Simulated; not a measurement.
# The crystal structure of SnN₄O₁₂

SnN₄O₁₂ (space group P2₁/c, No. 14), a = 7.858 Å, b = 13.915 Å, c = 10.388 Å and β = 124.5°. This is the relaxed structure, by r²SCAN.

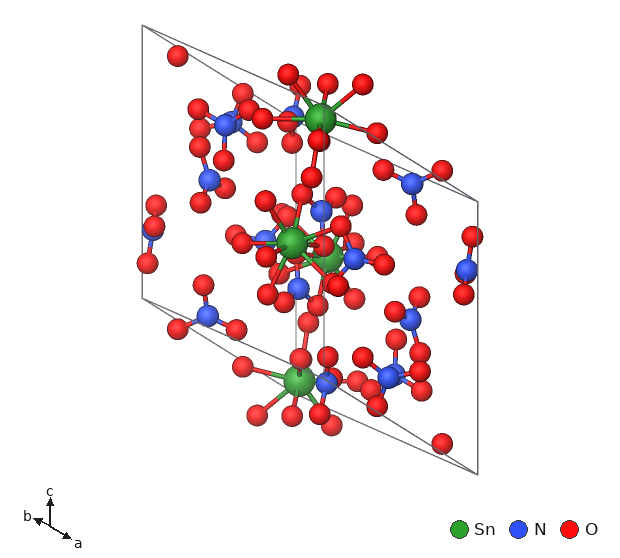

Thin lines mark the conventional cell. Atoms beyond the cell are drawn where they complete the neighbours of those inside.

## Questions

1. How many O atoms surround each Sn, and how far away?
2. How many O atoms surround each N, and how are they arranged?

## Answers

1. Eight O, 2.15–2.20 Å away.
2. Three O, in a flat triangle, 1.18–1.31 Å away.

Whether SnN₄O₁₂ takes this structure at room conditions isn't tested here.

Run time: 18 min on 4 threads of Arm Neoverse V2, shared host (cell relaxation, r2SCAN, SnN4O12, 68 atoms, k-mesh 4×2×3, cutoff 500 eV).
